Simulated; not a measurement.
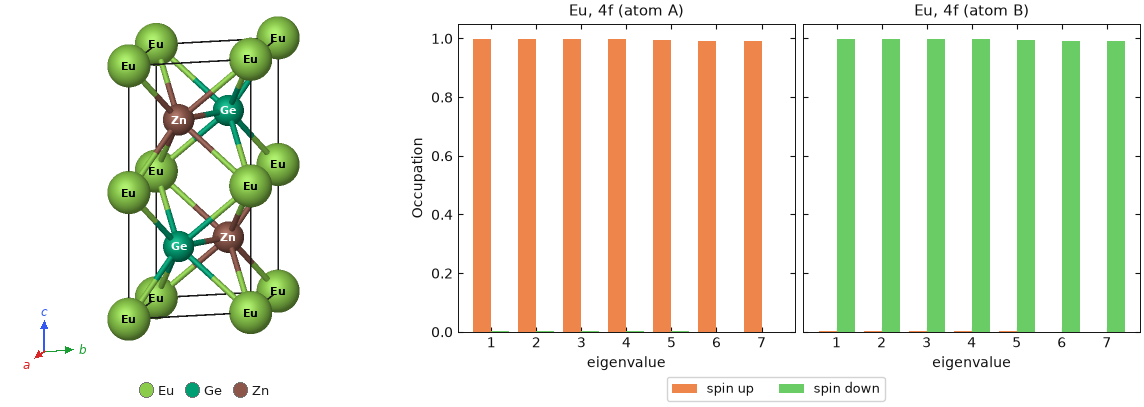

Eigenvalues of the local occupation matrix of the f shell, one panel for each unlike atom (Löwdin-orthogonalised atomic projectors). The structure is drawn too.

Calculation on EuZnGe, space group P6_3/mmc, 6 atoms in the cell, EuZnGe type; a = 4.36 Å, b = 4.36 Å, c = 8.77 Å, α = 90.00°, β = 90.00°, γ = 120.00°.

Computed with an electronic-structure code: DFT PBE+U, scalar-relativistic, plane waves, PAW, Ueff = 6 eV on Eu f, spin-polarised, 4×4×2 k mesh.

How many states of the shell are filled, counting eigenvalues over 0.6?

Counting eigenvalues over 0.6 as filled, Eu (atom A) has 7 filled f states (f⁷), 7 up and 0 down; the eigenvalues sum to 7.0; Eu (atom B) has 7 filled f states (f⁷), 0 up and 7 down; the eigenvalues sum to 7.0.

The k mesh is coarse for this system. Spin-orbit coupling is left out, which matters for Eu. Open shells can settle in several states, and this one need not be the lowest.

Timing: the PBE+U single point behind this (6 atoms in its input) took 9 s of wall time on 4 threads of Arm Neoverse V2, with a peak memory of 0.62 GiB. The host was shared, so the time is rough. The program was a development build.
